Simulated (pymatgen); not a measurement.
# Simulated X-ray powder pattern of Fe₈N

Fe₈N is tetragonal, space group I4/mmm (No. 139). The X-ray powder pattern was calculated from the crystal structure from 10° to 110° for Co Kα₁ radiation (1.7890 Å) (kinematic theory, neutral, spherical atoms, the atoms at rest). Lines under 0.5 % of the strongest are left out.

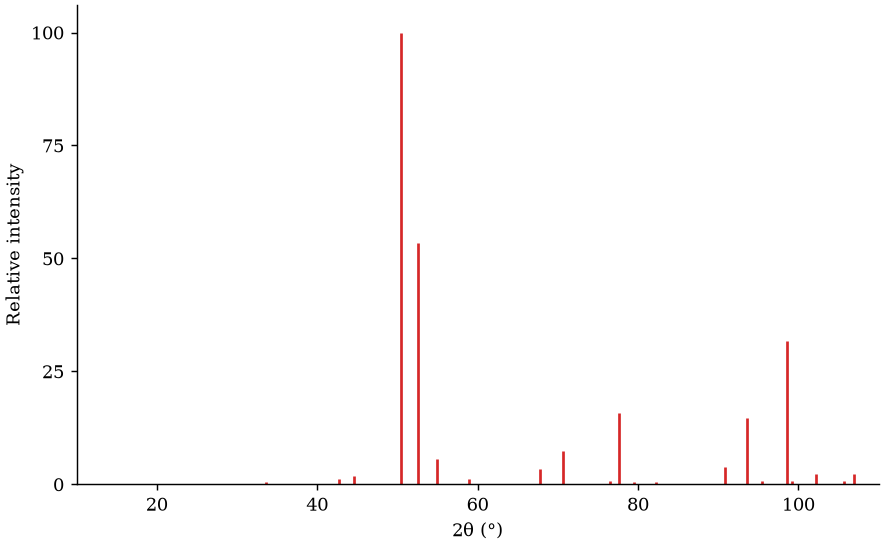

## Read from the plot

1. Which spacing of lattice planes gives the strongest line?
2. Where would the line at 98.59° stand with Cu Kα radiation (1.54184 Å)?
3. (220) stands at 52.62° and (004) at 70.68°. What are a and c of this tetragonal cell?
4. How many lines reach a fifth of the strongest?

## Answers

1. d = λ / (2 sin θ) = 1.7890 / (2 × sin 25.240°) = 2.098 Å; the planes are (202).
2. The spacing stays at 1.180 Å, so sin θ = 1.54184 / (2 × 1.180) = 0.6533 and 2θ = 81.6°.
3. (220) gives a = d√(h² + k²) = 2.018 × 2.828 = 5.71 Å; (004) gives c = 4d = 4 × 1.546 = 6.18 Å.
4. Three: at 50.5°, 52.6° and 98.6°.

Cost of the run (pymatgen, X-ray powder pattern, Fe8N): 1.4 s of wall time on 1 thread of Arm Neoverse V1, shared host.
